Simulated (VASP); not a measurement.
# How the atoms sit in Ti

Titanium (Ti), hexagonal, space group P6₃/mmc (No. 194), with a = 2.898 Å and c = 4.586 Å. The picture shows the structure after relaxing cell and atoms with PBEsol in VASP.

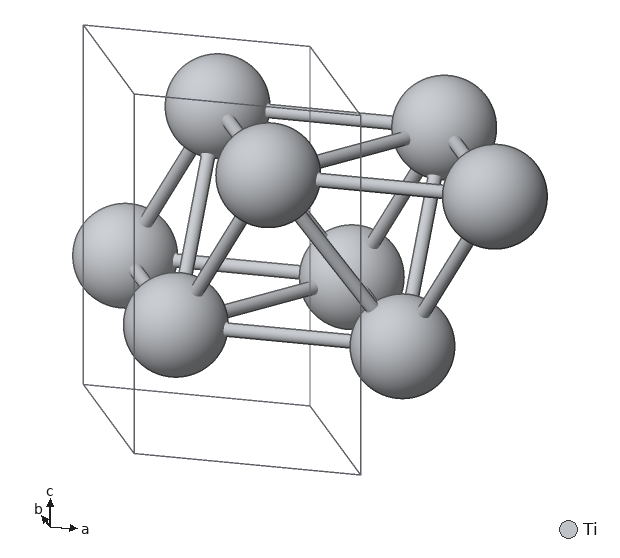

Thin lines mark the conventional cell.

Each Ti has twelve Ti neighbours, 2.84–2.90 Å away, at the corners of an anticuboctahedron.

The conventional cell holds 2 formula units in 33.3 Å³, which makes a density of 4.77 g/cm³. The relaxed cell's volume is 5.4 % smaller than the measured one.

Measured cost: 11 s on 2 MPI ranks of Intel Xeon 6975P-C (Granite Rapids), shared host (VASP, cell relaxation, PBEsol, Ti, 2 atoms, k-mesh 9×9×5, cutoff 520 eV).
